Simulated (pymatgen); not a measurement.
# X-ray powder lines of CaRh₂P₂

CaRh₂P₂ is tetragonal, space group I4/mmm (No. 139). This is a computed pattern, not a measured one: kinematic X-ray intensities for Cu Kα₁ radiation (1.5406 Å) from 0° to 100°, with B factors of 0.9 to 1.2 Å² and neutral spherical atoms. Lines under 1 % of the strongest are left out.

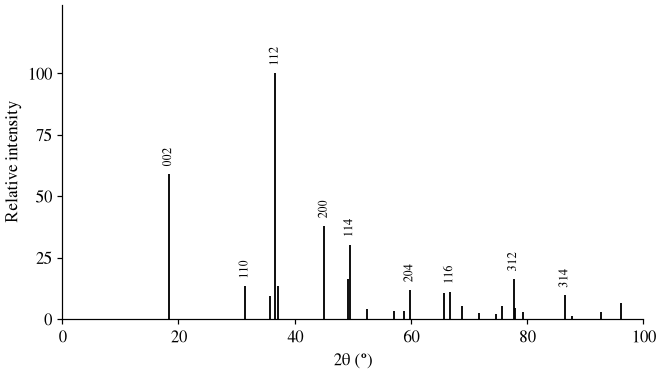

**Which spacing of lattice planes gives the strongest line?** d = λ / (2 sin θ) = 1.5406 / (2 × sin 18.340°) = 2.448 Å; the planes are (112).

**Where would the line at 18.34° stand with Co Kα radiation (1.79026 Å)?** The spacing stays at 4.834 Å, so sin θ = 1.79026 / (2 × 4.834) = 0.1852 and 2θ = 21.3°.

**(200) stands at 45.12° and (002) at 18.34°. What are a and c of this tetragonal cell?** (200) gives a = d√(h² + k²) = 2.008 × 2.000 = 4.02 Å; (002) gives c = 2d = 2 × 4.834 = 9.67 Å.

**How many lines reach a fifth of the strongest?** Four: at 18.3°, 36.7°, 45.1° and 49.5°.

Cost of the run (pymatgen, X-ray powder pattern, CaP2Rh2): 1.2 s of wall time on 1 thread of Arm Neoverse V2, shared host.
